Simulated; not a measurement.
# How the atoms of AlGaN₂ vibrate

AlGaN₂, tetragonal, space group P4̄m2 (No. 115); a = 3.115 Å and c = 4.384 Å. Drawn are two of the zone-centre modes. The arrows give direction and relative size of each atom's displacement. Modes computed with LDA by linear response, at the computed lattice constants.

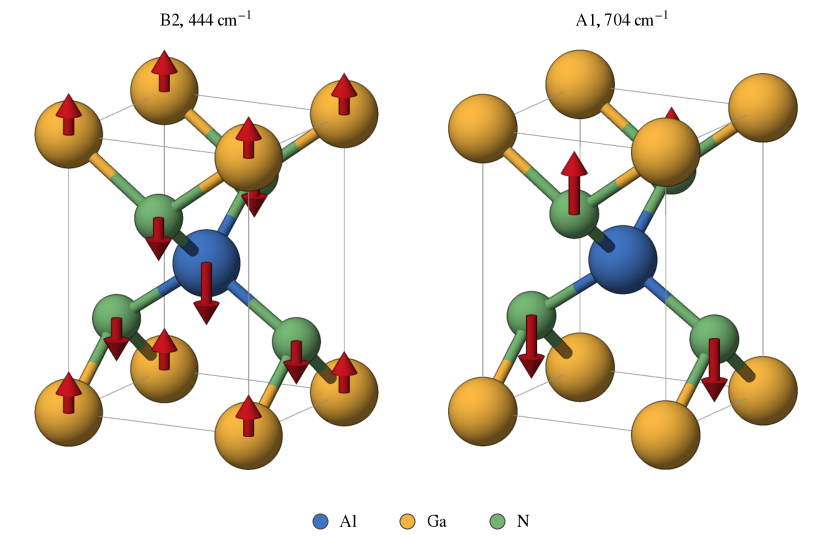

- The B2 mode at 444 cm⁻¹: Ga has 43 % of the kinetic energy.
- The A1 mode at 704 cm⁻¹: only N atoms move. It absorbs no infrared light.
- For polar vibrations these are the transverse frequencies; the longitudinal partner, which the crystal's own electric field lifts, lies higher.

The structure is taken as given: this run doesn't tell whether it is the form that the compound takes at room conditions.

Cost of the run (DFPT phonons, LDA, AlGaN2, 4 atoms, k-mesh 8×8×6, cutoff 420 eV): 68 s of wall time on 2 threads of Arm Neoverse V2, shared host.
